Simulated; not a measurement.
Single-point calculation, with input and output: NbAl3 (charge +0.5)

System: NbAl3 (I4/mmm, 4 atoms in the cell, total charge +0.5).
Method: DFT PBE, scalar-relativistic, plane waves, PAW, no spin polarisation.

The structure derives from a Materials Project entry.

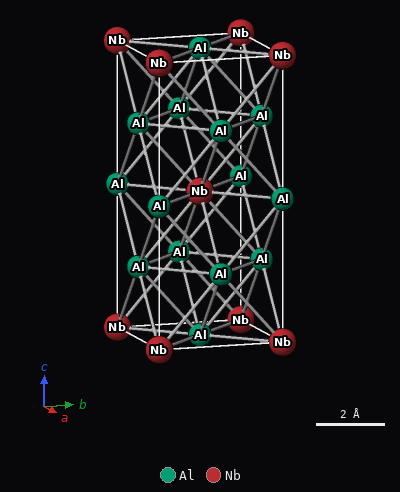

Fig. 1: The input geometry (ball-and-stick view of the cell 2 times as large as that of the calculation, set on its symmetry axes, seen slightly off an axis). Near neighbours in the crystal (not all of them lie inside the picture): Al has 8 Al at 2.71 to 2.88 Å and 4 Nb at 2.71 to 2.88 Å; Nb has 12 Al at 2.71 to 2.88 Å.

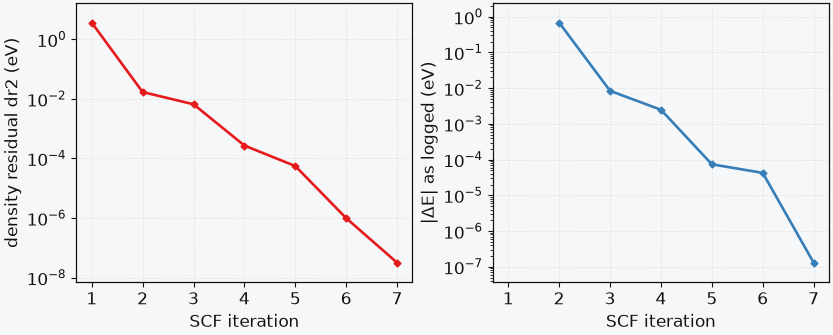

Fig. 2: Convergence of the self-consistent field: density residual dr2 and size of the energy change against the SCF iteration. The residual falls at every step.

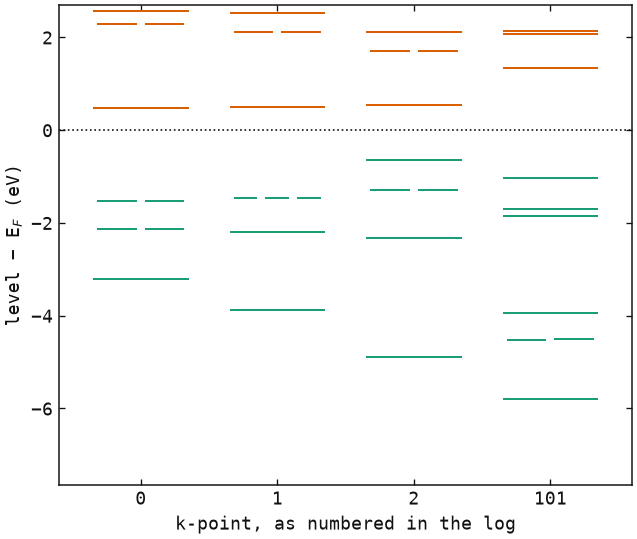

Fig. 3: Kohn–Sham levels near the Fermi level (dotted) at the few k-points that the log prints; levels within 0.02 eV of each other stand side by side. The system is metallic on the full mesh.

These pictures come from the run below.

## Input file
```yaml
crystal:
  lattice:
    - [3.8339658454, 0.0, 0.0]
    - [0.0, 3.8339658454, 0.0]
    - [-1.9169829227, -1.9169829227, 4.2924503537]
  atoms:
    - { symbol: Al, position: [0.5, 0.5, 0.0] }
    - { symbol: Al, position: [0.25, 0.75, 0.5] }
    - { symbol: Al, position: [0.75, 0.25, 0.5] }
    - { symbol: Nb, position: [0.0, 0.0, 0.0] }
total_charge: 0.5
basis:
  ecutwfc: 420
  fft_grid_basis: typed
kpoints:
  mp_grid: { grid: [10, 10, 10] }
hamiltonian:
  xc: pbe
  pseudopotentials: { kind: paw }
scf:
  occupations: { method: gaussian, width: 0.05 }
output:
  forces: true
  stress: true
  eigenvalues: true
  bader: true
  write_density: true
  volumetric_format: npy
```

Command:
```bash
dft run input.yaml --threads 1 --pin off --max-ram 2560MiB --backend cpu --events-out ev --progress --plain --runs-dir out
```

## What the program printed
```
Engine: dft, aarch64-unknown-linux-gnu
Pseudopotentials: kind: paw
Pseudopotential: Al, paw, valence charge 3, recommended cutoff 420 eV (normal), Al.paw
Pseudopotential: Nb, paw, valence charge 13, recommended cutoff 420 eV (normal), Nb.paw
Functional definition: PBE
  parameter kappa = 0.804
  parameter beta = 0.06672455060314922
  exchange = pbe_x(kappa = kappa, mu = beta*pi^2/3)
  correlation = pbe_c(beta = beta)
Crystal: 4 atoms, lattice volume = 63.096 Å³
Basis set: ecut = 420 eV, 1219 PW (Γ), exchange–correlation on 54×54×72 points (8 copies of the dense FFT grid, shifted against one another)
Bands: 15, of which v1, the nominal top of the filled ones, is band 11 counted from 1 (10 counted from 0)
Symmetry: 16 space group operations
Space group: I4/mmm (ITA 139), of the structure as read, at distance tolerance 4.0e-5 Å
k-points: 102 of 1000
Non-local potential: Al, projectors of the file, l = 0: 2, l = 1: 2, l = 2: 1
Non-local potential: Nb, projectors of the file, l = 0: 3, l = 1: 2, l = 2: 2, l = 3: 1
PAW form: soft (Blöchl's): semilocal exchange-correlation on the pseudo side does not see the compensation charge
PAW one-centre angular grid: Al, 110 points (default); XC on 64 Gauss nodes
PAW one-centre angular grid: Nb, 590 points (default); XC on 64 Gauss nodes
Initial density: superposition of atomic densities (neutral atoms scaled as one to the charged cell's electrons: chi_scale 0, normalization atom), corrected by the library's trained network
Initial wavefunctions: pseudopotential atomic-orbital guess
Functional: x = pbe(κ = 0.804, μ = 0.2195149727645171), c = pbe(β = 0.06672455060314922)
SCF iter   1: F=—  HF=-6172.684442 eV  |F-HF|=—  |Δ(HF+E_count)|=         —  Δρ=5.06e-2  dr2=3.63e0  ethr=1.77e-3  ⟨swp⟩=5.8  Hψ=9182  notcnv=0
preconditioner: auto → Kerker (q_TF=auto, 2.280 Å⁻¹)  [metal: Δε(μ)=0.009 eV  Ē_g=5.591 eV  σ=0.050 eV  W_gap=0.11  n_scr=10 (ndim 8)  ℏωp=17.2 eV  f_vac=0.000  D(μ)=2.96/eV (n_scr^D=30)]
SCF iter   2: F=—  HF=-6172.001238 eV  |F-HF|=—  |Δ(HF+E_count)|=   6.83e-1  Δρ=4.19e-3  dr2=1.69e-2  ethr=1.77e-3  ⟨swp⟩=2.9  Hψ=4069  notcnv=0  defer=5
SCF iter   3: F=—  HF=-6172.009646 eV  |F-HF|=—  |Δ(HF+E_count)|=   8.41e-3  Δρ=2.54e-3  dr2=6.57e-3  ethr=7.87e-5  ⟨swp⟩=2.1  Hψ=2261  notcnv=0  defer=5
SCF iter   4: F=—  HF=-6172.012130 eV  |F-HF|=—  |Δ(HF+E_count)|=   2.48e-3  Δρ=4.90e-4  dr2=2.70e-4  ethr=3.06e-5  ⟨swp⟩=2.1  Hψ=2539  notcnv=0  defer=5
SCF iter   5: F=—  HF=-6172.012056 eV  |F-HF|=—  |Δ(HF+E_count)|=   7.39e-5  Δρ=1.88e-4  dr2=5.54e-5  ethr=1.26e-6  ⟨swp⟩=2.1  Hψ=2181  notcnv=0  defer=5
SCF iter   6: F=—  HF=-6172.012099 eV  |F-HF|=—  |Δ(HF+E_count)|=   4.24e-5  Δρ=2.87e-5  dr2=9.84e-7  ethr=2.58e-7  ⟨swp⟩=2.0  Hψ=1905  notcnv=0  defer=5
SCF iter   7: F=-6172.012099 eV  HF=-6172.012099 eV  |F-HF|=2.66e-8  |Δ(HF+E_count)|=   1.30e-7  Δρ=5.00e-6  dr2=3.15e-8  ethr=4.65e-10  ⟨swp⟩=5.4  Hψ=7429  notcnv=0
SCF 1 converged in 7 iterations: F = -6172.012099 eV  dr2 = 3.15e-8
  greatest PAW one-centre occupation: 0.998 electrons in one spin orbital (limit 2), on the Nb atom at site 3 (counted from 0), in its partial waves of l = 0
SCF converged after 7 iterations
Free energy (F): -6172.012099 eV
Harris-Foulkes:  -6172.012099 eV  (|F-HF|=2.66e-8)
Internal energy: -6172.010717 eV  (E = F + TS)
E sigma→0 (E₀):  -6172.011408 eV
Entropy (-TS):   -0.001381 eV (-0.345 meV/atom)
Fermi energy:    10.837443 eV
--- Per-component energies (eV) ---
  E_band       = -102.087170
  E_kinetic    = 458.270488
  E_local      = -1111.686884  (includes V_loc(G=0)·N_el)
  E_nonlocal   = 149.846772
  E_hartree    = 407.525687
  E_xc         = -291.355121
  E_vxc        = -295.468470  (∫ρ·V_xc dr)
  E_paw        = -4475.347245  (= ΣΔE_a)
  E_vpaw       = -118.106808  (= ΣTr[D̂ρ^β])
  E_aug_tail   = 0.000001  (compensation charges beyond the density's cutoff)
  E_ewald      = -1309.264414
  E_smearing   = -0.001381  (= −TS)
  E_closure    = -0.000000  (closes the sum)
  E_deformation_potential = 9.645674  (in the stress; not in F)
  Σ components = -6172.012099   (vs F -6172.012099, Δ=0.00e0)
--- Forces (eV/Å), atoms counted from 1 ---
  atom   1  Al    -0.00000000    -0.00000000    -0.00000000
  atom   2  Al    -0.00000000     0.00000000     0.00000000
  atom   3  Al     0.00000000     0.00000000    -0.00000000
  atom   4  Nb    -0.00000000     0.00000000     0.00000000
  max |Σ_I F_I| component: 2.27e-30 eV/Å
--- Stress (GPa, compression-positive) ---
        9.286885      -0.000000       0.000000
       -0.000000       9.286885       0.000000
        0.000000       0.000000      11.800154
  P = ⅓ Tr σ = 10.1246 GPa (101.246 kbar)
--- Band table (eV; the first three rows and the last of 102) ---
  k-point 0: bands = ["-43.4510", "-19.6025", "-19.6025", "-19.4765", "1.1005", "7.6321", "8.7064", "8.7069", "9.3159", "9.3159", "11.3255", "13.1181", "13.1181", "13.4024", "13.7485"]
  k-point 1: bands = ["-43.4510", "-19.6026", "-19.6026", "-19.4772", "1.1884", "6.9505", "8.6487", "9.3719", "9.3747", "9.3747", "11.3393", "12.9617", "12.9617", "13.3647", "13.5871"]
  k-point 2: bands = ["-43.4510", "-19.6028", "-19.6028", "-19.4792", "1.4486", "5.9533", "8.5085", "9.5486", "9.5486", "10.1929", "11.3759", "12.5536", "12.5536", "12.9587", "14.1028"]
  k-point 101: bands = ["-43.4456", "-19.6592", "-19.6586", "-19.4670", "5.0400", "6.3206", "6.3273", "6.8894", "8.9812", "9.1324", "9.7967", "12.1718", "12.9042", "12.9834", "14.6420"]
--- Bader charges: 4 sites ---
  site symbol  charge [e]  shift [e]
     0     Al      0.3464     0.0052
     1     Al      0.2093     0.0001
     2     Al      0.2094     0.0001
     3     Nb     -0.2651     0.0055
  estimated error of the sums over rays = 1.3e-3 e
```

## Results in brief

- outcome: converged
- space group (tolerance 0.01 Å): I4/mmm (139)
- electrons treated: 21.500
- free energy: −6172.0121 eV
- Fermi energy: 10.837 eV
- gap on the k-point mesh: none (metallic)
- pressure: 10.12 GPa
- largest force (length of the vector): under 0.001 eV/Å
- hardware: 1 thread of Arm Neoverse N1, 98 GiB of memory available, shared host
- wall time: 67 s
- peak memory: 0.36 GiB
